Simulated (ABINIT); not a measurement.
BaTiO3 (P4mm), treated twice.

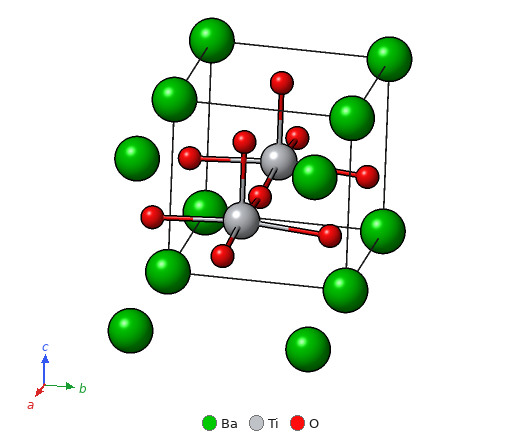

The structure (barium green, titanium light grey, oxygen red). 2×1×1 cells are drawn. Some periodic images of atoms are drawn too.

```xyz
5
Lattice="3.9905 0.0000 0.0000 0.0000 3.9905 0.0000 0.0000 0.0000 4.0230" Properties=species:S:1:pos:R:3 pbc="T T T"
Ba    0.0000    0.0000    0.0000
Ti    1.9952    1.9952    2.1000
O     1.9952    1.9952    3.9385
O     1.9952    0.0000    1.9632
O     0.0000    1.9952    1.9632
```

The cell and positions come from the Crystallography Open Database and are kept as given unless a step says otherwise. Spin-orbit coupling is left out unless a run names it.

The first (ABINIT, G0W0 on PBE, norm-conserving files, 4×4×4 mesh, 79 bands, screening to 106.1 eV, Godby-Needs plasmon pole) moved the gap on the mesh from 1.85 eV to 3.43 eV.

**Question.** What gap does the second give (ABINIT, evGW0 on PBE, norm-conserving files, 4×4×4 mesh, 79 bands, screening to 106.1 eV, Godby-Needs plasmon pole, carried to self-consistency)?

3.81 eV, that is +0.37 eV from the first. Updating the levels in G widens the gap a little.

The 4×4×4 mesh is coarse for this cell, which bears on the long-range parts of exchange and screening.

The many-body steps are scalar-relativistic: spin-orbit coupling is not in them.

Measured cost of this study's runs, whether or not they are used above (ABINIT, PBE, BaTiO3, 5 atoms, cutoff 38 Ha), all on 4 MPI ranks of Arm Neoverse V2, shared host:

| run | k-mesh | bands | screening cutoff | frequencies | runs | wall time |
| --- | --- | --- | --- | --- | --- | --- |
| SCF | 6×6×6 | – | – | – | 1 | 71 s |
| states at fixed density | 4×4×4 | 85 | – | – | 1 | 52 s |
| screening | 4×4×4 | 79 | 3.9 Ha | plasmon pole | 1 | 76 s |
| G0W0 self-energy | 4×4×4 | 79 | 3.9 Ha | plasmon pole | 1 | 9.2 s |
| evGW0 self-energy, one cycle | 4×4×4 | 79 | 3.9 Ha | plasmon pole | 4 | 3.8 min each |

Each time is that of one step. Some steps read the files of earlier runs, which need not all be listed here.

[Paths, hosts, dates, memory and timing lines, banners, echoed tables and standing remarks are left out of the program output.]

[Logs are printed without paths, hosts, clocks, repeated set-up lines and the standing remarks that a program may print on its own settings, such as how far it seeks lower states.]

[Runs of the session that timed out or met a known fault of the program may be left out.]

[Hosts, paths, dates, database ids (printed as entryN), source tags and the programs' standing remarks are cut or masked in the printed files.]

[G0W0 gaps are taken among the corrected bands and points alone; a level outside them can change the order at an edge.]

[Where the unnamed code stands beside ABINIT at settings called matched, ABINIT's density can come from a denser mesh and the files from another edition; pairs whose starting gaps differed by over 0.03 eV were left out, so agreement reads better than it is.]
